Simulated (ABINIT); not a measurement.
# The band structure of TaAgO₃

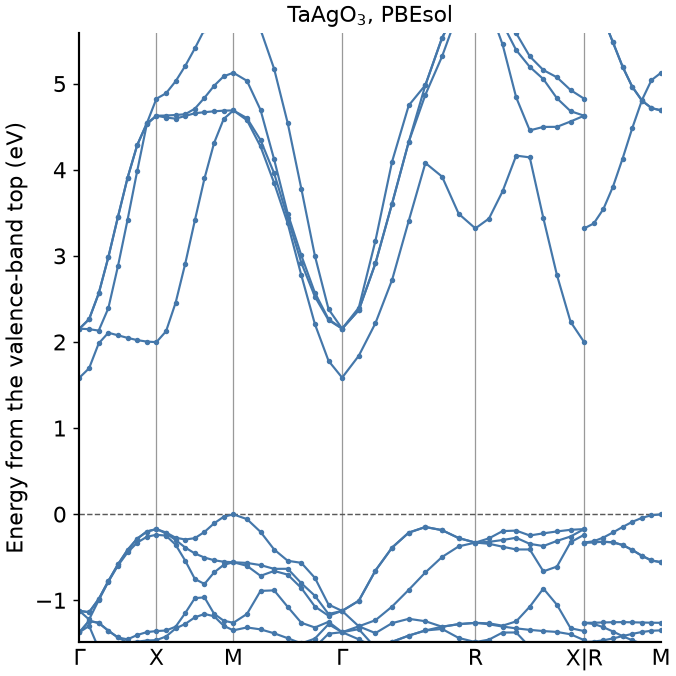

TaAgO₃, cubic, space group Pm3̄m (No. 221), a = 3.999 Å. These bands were calculated in ABINIT with the PBEsol functional (a plane-wave cutoff of 1007 eV). Dots are the computed points. Zero is the top of the valence band.

Along this path the valence-band top lies at M and the conduction-band bottom at Γ. That makes an indirect gap of 1.59 eV. Vertical transitions start at 2.17 eV, at X. PBEsol as a rule gives too small a gap, so the measured one is probably larger. The run leaves out spin–orbit coupling, which for Ta splits and shifts bands noticeably. The run says nothing on whether this crystal structure is the stable one.

| point | highest filled (eV) | lowest empty (eV) | difference (eV) |
| --- | --- | --- | --- |
| Γ | −1.12 | 1.59 | 2.71 |
| X | −0.17 | 2.00 | 2.17 |
| M | 0.00 | 4.69 | 4.69 |
| R | −0.33 | 3.32 | 3.65 |

Wall times in the study that this comes from, which may hold more runs than are used here (ABINIT, PBEsol, TaAgO3, 5 atoms, cutoff 37 Ha), all on 1 thread of Arm Neoverse V1, shared host:

| run | k-mesh | wall time |
| --- | --- | --- |
| SCF | 6×6×6 | 2.4 min |
| bands | – | 2.7 min |

Each time is that of one step. Some steps read the files of earlier runs, which need not all be listed here.
